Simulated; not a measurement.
**How PbSe (Clausthalite) absorbs and reflects light**

What colour and refractive index does PbSe (Clausthalite) have at this level of theory?

Program: an electronic-structure code. Level of theory: DFT, PBE, plane-wave PAW, default files, scalar-relativistic, independent-particle optical response without local fields. Results are calculated unless marked as measured.

The experiments to compare with:

“Multiple valence bands convergence and strong phonon scattering lead to high thermoelectric performance in p-type PbSe” (2022, pmc:9296461) reports for PbSe, cubic rock salt, by infrared diffuse reflectance (undoped, melt-grown polycrystalline PbSe, 300 K): band gap (optical gap from Kubelka-Munk analysis) about 0.24 eV [optical gap from Kubelka-Munk diffuse reflectance of a polycrystalline sample …].

Most raw output is cut from this account.

## (1) Starting point

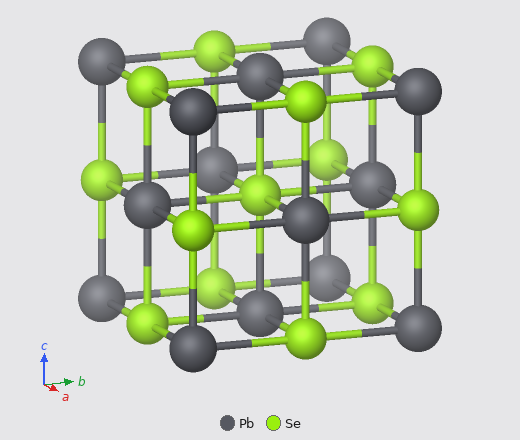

The starting structure, seen slightly off an axis (lead dark grey, selenium green). This picture shows the conventional cell, with its axes. Some periodic images of atoms are drawn too.

## (2) Ground state and bands

First the ground state: is it a metal or has it a gap?

This step: DFT, PBE, plane-wave PAW, default files, scalar-relativistic, ground state.

File input.yaml:

```yaml
crystal:
  lattice:
    - [0.0, 3.06065, 3.06065]
    - [3.06065, 0.0, 3.06065]
    - [3.06065, 3.06065, 0.0]
  atoms:
    - { symbol: Pb, position: [0.0, 0.0, 0.0] }
    - { symbol: Se, position: [0.5, 0.5, 0.5] }
kpoints:
  mp_grid: { grid: [7, 7, 7] }
  band_path:
    path:
      - [[0.0, 0.0, 0.0], [0.5, 0.0, 0.5], [0.5, 0.25, 0.75], [0.375, 0.375, 0.75], [0.0, 0.0, 0.0], [0.5, 0.5, 0.5], [0.625, 0.25, 0.625], [0.5, 0.25, 0.75], [0.5, 0.5, 0.5], [0.375, 0.375, 0.75]]
      - [[0.625, 0.25, 0.625], [0.5, 0.0, 0.5]]
    npoints: 5
scf:
  occupations: { method: fermi_dirac, width: 0.05 }
  n_extra_bands: 6
hamiltonian:
  xc: pbe
  pseudopotentials: { kind: paw }
output:
  forces: true
  stress: true
  populations: true
  write_bands: true
```

Command:

```sh
$ dft run input.yaml --threads 4 --pin off --max-ram 8192MiB --backend cpu --events-out ev --progress --plain --runs-dir out
```

Elapsed: 0.99 s, on 4 threads of Intel Xeon Platinum 8259CL at 2.50GHz (Skylake/Cascade Lake), shared host; peak memory 0.4 GiB; 3 s of CPU time.

Numbers from this step:

- free energy: -17376.6049 eV
- Fermi energy: 9.215 eV
- gap by band count: 0.8614 eV
- electrons: 30
- symmetry operations: 48
- pressure: 2.377 GPa
- volume: 57.34 Å³
- gap on the path: 0.2871 eV
- least direct gap on the path: 0.2871 eV

There is a gap, 0.29 eV on the path, so no carriers' term is needed. The cell is left with a pressure of 2.4 GPa, as it stands unrelaxed at this level.

Electronic bands along the path, in eV, zero at the Fermi level; v1 is the highest filled band, c1 the lowest empty one:

```csv
point,v4,v3,v2,v1,c1,c2,c3,c4
Γ,-6.48,-2.07,-2.07,-2.07,4.53,4.53,4.53,6.33
X,-7.56,-5.17,-3.42,-3.42,3.51,5.42,5.42,5.86
W,-8.19,-4.42,-4.42,-0.98,1.70,4.76,4.76,7.54
K,-8.21,-4.76,-2.92,-2.58,3.20,3.83,5.25,5.64
Γ,-6.48,-2.07,-2.07,-2.07,4.53,4.53,4.53,6.33
L,-8.98,-1.66,-1.66,-0.18,0.10,1.51,1.51,8.36
U,-8.21,-4.76,-2.92,-2.58,3.20,3.83,5.25,5.64
W,-8.19,-4.42,-4.42,-0.98,1.70,4.76,4.76,7.54
L,-8.98,-1.66,-1.66,-0.18,0.10,1.51,1.51,8.36
K,-8.21,-4.76,-2.92,-2.58,3.20,3.83,5.25,5.64
jump to U,-8.21,-4.76,-2.92,-2.58,3.20,3.83,5.25,5.64
X,-7.56,-5.17,-3.42,-3.42,3.51,5.42,5.42,5.86
```

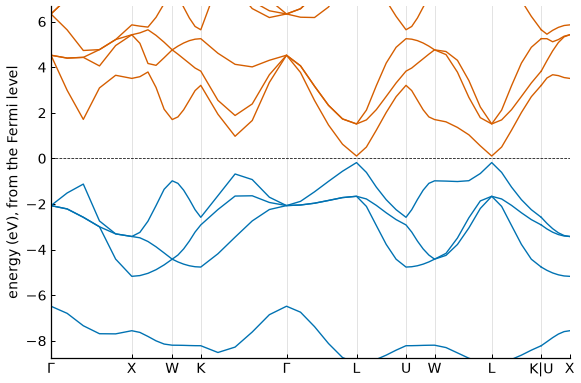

Electronic bands along the path; lines of filled and empty bands in two colours.

## (3) Spectrum

The spectrum is a sum over vertical transitions between filled and empty bands at the fixed density, so many empty bands are needed.

This step: DFT, PBE, plane-wave PAW, default files, scalar-relativistic, independent-particle optical response without local fields.

input.yaml, the sections that differ from step 2:

```yaml
kpoints:
  mp_grid: { grid: [7, 7, 7] }
scf:
  occupations: { method: gaussian, width: 0.02 }
output:
  optics:
    e_range: [0, 14]
    de: 0.05
    sigma: 0.1
    nscf_kmesh: { grid: [6, 6, 6] }
    bands: { spectra_wanted_up_to: 14 }
# crystal, hamiltonian: as in step 2
```

It took 4.2 s on 4 threads; peak memory 0.66 GiB.

Read-outs, printed or worked out from the files:

| Quantity | Value |
| --- | --- |
| electronic dielectric constant ε∞, mean over x, y and z (by symmetry where fewer were run) | 22.87 |
| absorption onset, first axis (α over 10⁴ cm⁻¹, or the direct gap if that lies higher) | 0.5434 eV |
| main peak of Im epsilon, first axis | 2.537 eV |
| photocurrent from vertical transitions in a film 500 nm thick on a perfect mirror (two passes), AM1.5G, no front reflection, all carriers collected | 64.31 mA/cm² |
| least direct gap on the mesh | 0.2870 eV |
| bands summed | 35 |
| spectra valid up to | 22.16 eV |
| program's estimate of the k-sum error in Im epsilon | 0.84 % |
| electrons in the f-sum | 16.04 |

The Im ε, any direction has structure finer than the step of the table below, so its rows give means over 1 eV, whole bins alone (the curve runs from 0 to 14 eV). Peaks (eV: height): 2.5: 52.3.

Table of Im ε, any direction by photon energy; means over each step:

```
photon energy (eV)  Im ε, any direction
                 1                 4.90
                 2                 27.5
                 3                 29.3
                 4                 8.80
                 5                 3.57
                 6                 2.60
                 7                 3.10
                 8                 3.79
                 9                 2.42
                10                 2.04
                11                 1.53
                12                 1.16
                13                0.812
```

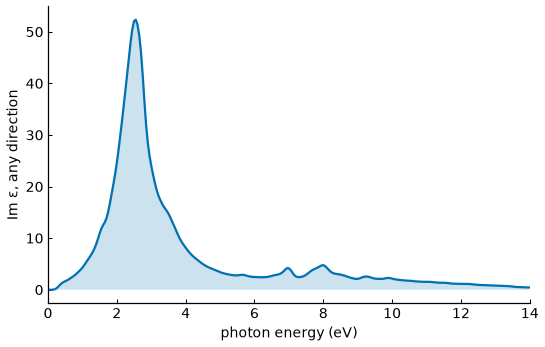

Im ε, any direction against photon energy.

The Re ε, any direction by photon energy:

```
photon energy (eV)  Re ε, any direction
                 0                 22.9
                 1                 26.7
                 2                 34.2
                 3                -14.4
                 4                -9.15
                 5                -4.27
                 6                -1.48
                 7               -0.844
                 8               -0.948
                 9               -0.914
                10                -1.11
                11               -0.825
                12               -0.663
                13               -0.531
                14               -0.238
```

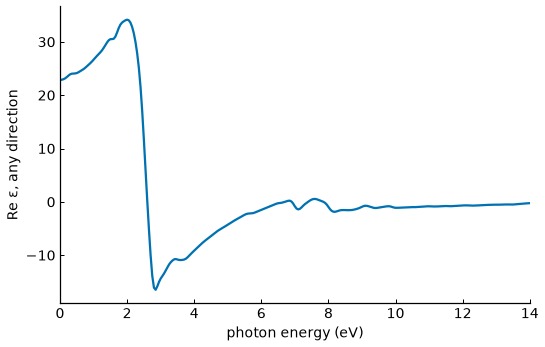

Re ε, any direction, plotted against photon energy.

The loss function −Im 1/ε at q → 0, any direction by energy loss; read off at these points:

```
energy loss (eV)  loss function −Im 1/ε at q → 0, any direction
             0.0                                              0
             1.0                                        0.00588
             2.0                                         0.0139
             3.0                                         0.0306
             4.0                                         0.0543
             5.0                                          0.114
             6.0                                          0.298
             6.4                                          0.385
             7.0                                          0.231
             7.4                                          0.389
             8.0                                          0.202
             9.0                                          0.398
            10.0                                          0.366
            11.0                                          0.503
            12.0                                          0.652
            13.0                                          0.854
            14.0                                           1.74
```

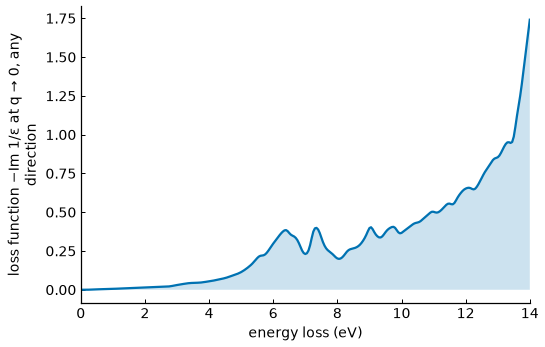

Loss function −Im 1/ε at q → 0, any direction, plotted against energy loss.

Refractive index n and extinction k against photon energy:

```
photon energy (eV)      n      k
                 0   4.78      0
                 1   5.18  0.414
                 2   6.17   1.99
                 3   2.61   4.61
                 4   1.25   3.27
                 5  0.772   2.21
                 6  0.836   1.48
                 7   1.30   1.60
                 8   1.40   1.70
                 9  0.835   1.27
                10  0.811   1.33
                11  0.682   1.14
                12  0.577  0.998
                13  0.477  0.871
                14  0.366  0.610
```

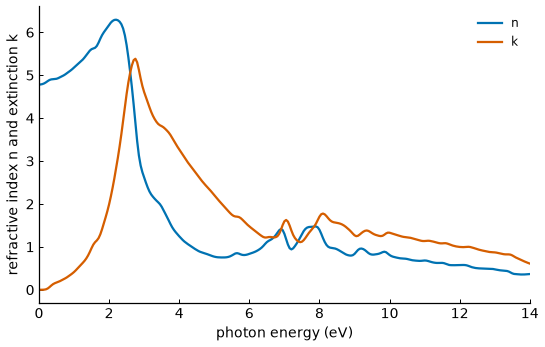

Refractive index n and extinction k, plotted against photon energy.

The reflectivity at normal incidence, any direction has structure finer than the step of the table below, so its rows give means over 0.5 eV, whole bins alone (the curve runs from 0 to 14 eV). Peaks (eV: height): 2.80: 71.1, 7.10: 37.5, 8.20: 41.4, 13.55: 40.4.

Table of reflectivity at normal incidence, any direction by photon energy; means over each step:

| photon energy (eV) | reflectivity at normal incidence, any direction (%) |
| --- | --- |
| 0.5 | 44.0 |
| 1.0 | 46.0 |
| 1.5 | 49.6 |
| 2.0 | 55.6 |
| 2.5 | 65.2 |
| 3.0 | 69.5 |
| 3.5 | 67.0 |
| 4.0 | 68.2 |
| 4.5 | 66.0 |
| 5.0 | 61.0 |
| 5.5 | 50.1 |
| 6.0 | 39.7 |
| 6.5 | 26.3 |
| 7.0 | 31.1 |
| 7.5 | 23.4 |
| 8.0 | 34.9 |
| 8.5 | 39.6 |
| 9.0 | 34.2 |
| 9.5 | 34.1 |
| 10.0 | 34.5 |
| 10.5 | 35.6 |
| 11.0 | 34.6 |
| 11.5 | 35.1 |
| 12.0 | 34.2 |
| 12.5 | 35.9 |
| 13.0 | 35.3 |
| 13.5 | 38.5 |

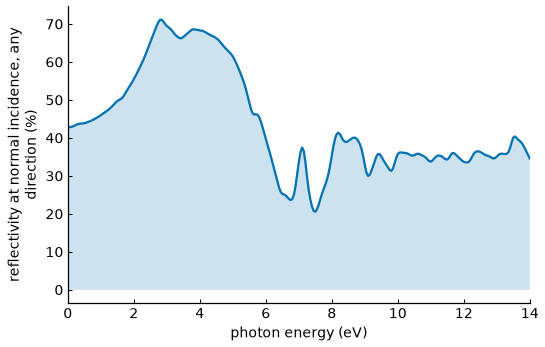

Reflectivity at normal incidence, any direction against photon energy.

At chosen wavelengths:

| wavelength (nm) | n | k | R (%) | 1/α |
| --- | --- | --- | --- | --- |
| 1550 | 5.05 | 0.291 | 44.9 | 423 nm |
| 1064 | 5.30 | 0.555 | 47.0 | 153 nm |
| 800 | 5.62 | 1.052 | 50.0 | 60 nm |
| 532 | 6.21 | 3.516 | 61.4 | 12 nm |
| 450 | 3.84 | 5.376 | 70.6 | 6.7 nm |
| 405 | 2.47 | 4.463 | 69.1 | 7.2 nm |
| 308 | 1.22 | 3.240 | 68.3 | 7.6 nm |

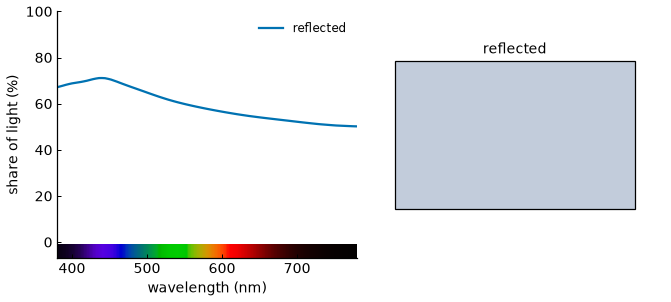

Light reflected across the visible range, with the colour that it makes of daylight (sRGB).

A polished face would reflect 60 % of daylight and look faintly blue (CIE x = 0.295, y = 0.312 under D65).

The f-sum over the summed bands holds 16.0 of the cell's 30 electrons outside the frozen cores, 22 of which lie in bands more than 12 eV below the Fermi level, whose transitions come at higher energies. Up to 14 eV the strength has a mean oscillator energy of 3.2 eV, well above the main peak, so higher transitions carry much of it.

## (4) What came out

| Item | Value |
| --- | --- |
| gap on the path | 0.287 eV |
| least direct gap on the path | 0.287 eV |
| electronic dielectric constant ε∞, mean over x, y and z (by symmetry where fewer were run) (independent particles) | 22.9 |
| absorption onset, first axis (α over 10⁴ cm⁻¹, or the direct gap if that lies higher) | 0.543 eV |
| main peak of Im epsilon, first axis | 2.54 eV |
| photocurrent from vertical transitions in a film 500 nm thick on a perfect mirror (two passes), AM1.5G, no front reflection, all carriers collected | 64.3 mA/cm² |

**Reading.** At this level (PBE, independent particles) PbSe has ε∞ = 22.9 and n = 5.05 at 1550 nm; absorption sets in near 0.5 eV, and Im ε peaks at 2.5 eV. The gap on the path is direct, 0.29 eV. The absorption coefficient passes 10⁴ cm⁻¹ at 0.54 eV, in the infrared, so it absorbs across the visible. Distinct maxima of Im ε, read by a parabola through the highest points, lie at 2.54 eV (52) and 7.99 eV (4.8). The f-sum over the summed bands holds 16.0 of the cell's 30 electrons outside the frozen cores, 22 of which lie in bands more than 12 eV below the Fermi level, whose transitions come at higher energies. Up to 14 eV the strength has a mean oscillator energy of 3.2 eV, well above the main peak, so higher transitions carry much of it. A polished face would reflect 60 % of daylight and look faintly blue (CIE x = 0.295, y = 0.312 under D65). Excitons and phonon-assisted transitions are missing, and so are local fields; PBE gaps are as a rule too small, which pulls the onset down and ε∞ up, while the missing spin-orbit coupling works the other way with such heavy atoms. In the base run ε includes the program's bounded estimate of what the bands above those summed add. Spin-orbit coupling is left out although heavy atoms are present.

Computed beside measured:

| quantity | measured | PBE |
| --- | --- | --- |
| band gap (least gap) (eV) | 0.24 | 0.29 (+0.05 eV) |

Measured values from pmc:9296461 (2022).

**Verdict.** The band gap is off by +0.05 eV. An optical gap can lie under the band gap by the exciton's binding. Spin-orbit coupling, left out here, can change the gap with such heavy elements. Zero-point and thermal motion shift the measured gap. No cell relaxation is part of this session.

[Logs are printed without paths, hosts, clocks, repeated set-up lines and the standing remarks that a program may print on its own settings, such as how far it seeks lower states.]

[Hosts, paths, dates, database ids (printed as entryN), source tags and the programs' standing remarks are cut or masked in the printed files.]
